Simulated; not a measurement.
In doubt: one-shot GW on d or f shells is unsure (in some of the runs), so the values of those runs are not to be relied on; a part-filled 4f shell, where there is one, can sit in one of many states (in some of the runs), so energies may not be the lowest and differences between runs may mislead.

System: BaSrCeSnO6 (F-43m).

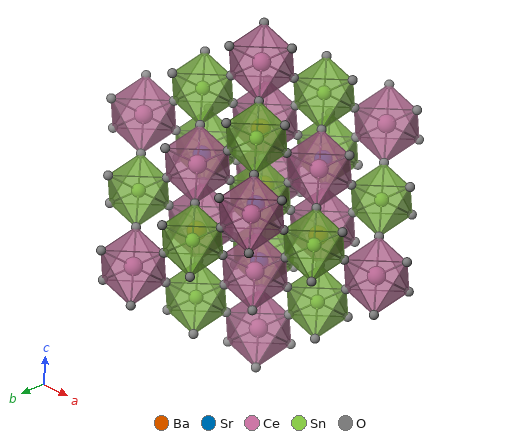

The structure (barium orange, strontium blue, cerium pink, tin green, oxygen grey). Some periodic images of atoms are drawn too.

```
Ba Sr Ce Sn O
1.0
     0.00000    4.30146    4.30146
     4.30146    0.00000    4.30146
     4.30146    4.30146    0.00000
Ba Sr Ce Sn O
1 1 1 1 6
Direct
  0.25000 0.25000 0.25000
  0.75000 0.75000 0.75000
  0.00000 0.00000 0.00000
  0.50000 0.50000 0.50000
  0.74192 0.25808 0.25808
  0.25808 0.74192 0.74192
  0.74192 0.74192 0.25808
  0.25808 0.25808 0.74192
  0.25808 0.74192 0.25808
  0.74192 0.25808 0.74192
```

The cell and positions are those that the Materials Project relaxed with its own functionals (PBE, PBE+U or r2SCAN), kept fixed. Spin-orbit coupling is left out unless a run names it.

Gaps computed with an electronic-structure code without a self-energy: LDA 2.22 eV, PBEsol 2.25 eV, PBE 2.26 eV, PBE+SOC 2.20 eV, r2SCAN 2.56 eV, HSE06 4.24 eV and PBE0 5.02 eV. The mean ε∞ by PBE perturbation theory is 4.81.

Q: Estimate the G0W0@PBE gap with 4×4×4 mesh, 872 empty bands, screening to 180 eV, PAW set soft_1 files.

About 4.80 eV: on its mesh the run moves the gap from 2.26 eV by +2.55 eV. A band edge moves to another state on the way. Among the scalar-relativistic levels given, PBE0 is nearest (+0.22 eV). One-shot corrections scale roughly with one over ε∞, here 0.21. Spin-orbit coupling is not in that value; its −0.06 eV at the PBE level would bring it to about 4.75 eV. Bands and cutoff are finite, so the gap is not at the basis limit. The miss can reach some tenths of an eV and take either sign; the mesh is an error of its own. Empty 4f levels lie among the conduction bands. Their place in the start is unsure; it enters the screening, and the edge itself where they lie low. The runs have no spin polarisation. For a closed low-spin shell that is the natural state; where a d or f shell is open it is a constraint, and the gap is then not the crystal's own. The compound holds f electrons or empty f levels, where one-shot G0W0 is unsure. The many-body steps are scalar-relativistic: spin-orbit coupling is not in them. The program marks a band-edge row as in doubt, so the gap is less sure than its digits.

Measured cost of this study's runs, whether or not they are used above (BaSrCeSnO6, 10 atoms), all on 1 × NVIDIA H100 80GB HBM3 (shared by up to 6 runs) with 2 threads of AMD EPYC 7R13 (Zen 3), shared host:

| run | level | k-mesh | cutoff | empty bands | screening cutoff | frequencies | wall time |
| --- | --- | --- | --- | --- | --- | --- | --- |
| SCF and bands | PBE | 6×6×6 | 420 eV | – | – | – | 9 s |
| G0W0 | PBE | 4×4×4 | 420 eV | 872 | 180 eV | contour deformation | 59 s |
| SCF and bands | HSE06 | 4×4×4 | 420 eV | – | – | – | 39 s |
| SCF and bands | r2SCAN | 6×6×6 | 500 eV | – | – | – | 14 s |
| SCF and bands | PBE, spin-orbit | 6×6×6 | 420 eV | – | – | – | 10 s |
| dielectric response | PBE | 4×4×4 | 420 eV | – | – | – | 48 s |
| SCF and bands | PBE0 | 4×4×4 | 420 eV | – | – | – | 38 s |
| SCF and bands | LDA | 6×6×6 | 420 eV | – | – | – | 7.8 s |
| SCF and bands | PBEsol | 6×6×6 | 420 eV | – | – | – | 11 s |

[Paths, hosts, dates, memory and timing lines, banners, echoed tables and standing remarks are left out of the program output.]

[Logs are printed without paths, hosts, clocks, repeated set-up lines and the standing remarks that a program may print on its own settings, such as how far it seeks lower states.]

[Runs of the session that timed out or met a known fault of the program may be left out.]

[Cells called generated may have been cut or substituted from an entry of the Crystallography Open Database or the Materials Project.]

[Hosts, paths, dates, database ids (printed as entryN), source tags and the programs' standing remarks are cut or masked in the printed files.]
